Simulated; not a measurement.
# Spectral function of bilayer ScCl

Two sheets of ScCl, cut from the crystal (space group R3̄m), with relaxed atoms (a = 3.473 Å in the plane). On the left, the states along lines of the zone; on the right, cuts at fixed wave vector, each scaled to its own maximum. Taken from a PBEsol calculation by the program (a plane-wave cutoff of 420 eV and 12 × 12 × 1 k-points). Zero is the Fermi level.

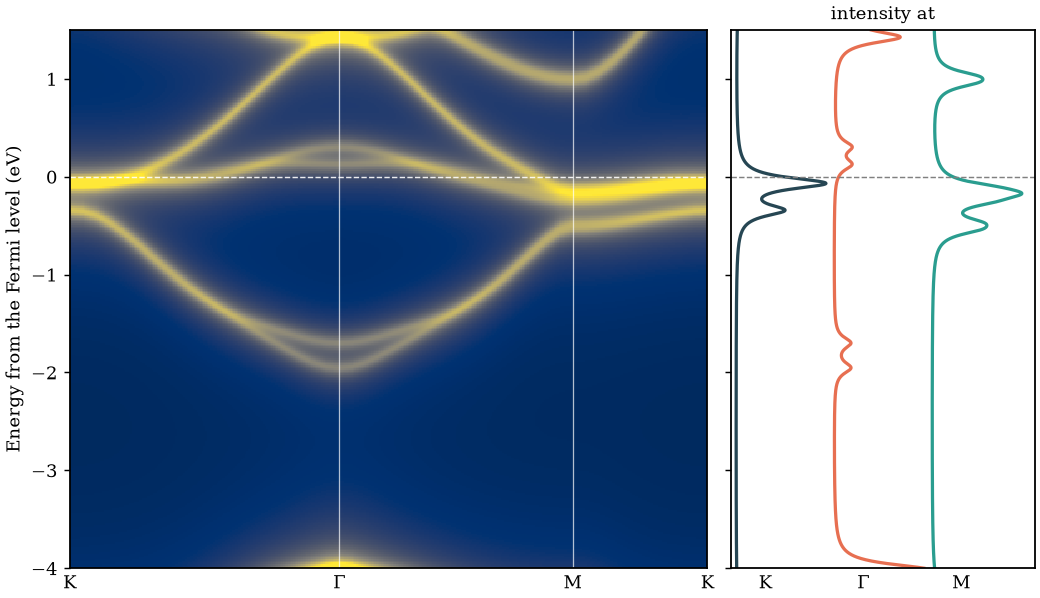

## Read from the plot

1. At which energies does the curve at M peak, counting down from zero?
2. Is this a metal or does it have a gap?

## Answers

1. At −0.17 and −0.50 eV.
2. Bands cross the Fermi level on this path, so the sheet is a metal in this calculation.

For this picture levels are drawn 140 meV wide (full width at half height), and joined by number between the computed points, so a crossing can look like a narrow gap; bright means much weight. Kohn–Sham levels stand in for the energies that photoemission would measure, and matrix elements, which fade or hide some bands in a real spectrum, are left out. Photoemission itself sees only the part below zero. Whether ScCl takes this crystal structure at room conditions isn't tested here. The run leaves spins out, which could split the bands at the Fermi level. Spin–orbit coupling is left out.

Cost of the run (SCF, states at listed k-points, fields at the nuclei and DOS, PBEsol, ScCl, 8 atoms, k-mesh 12×12×1, cutoff 420 eV): 15 s of wall time on 4 threads of Arm Neoverse V1, shared host.
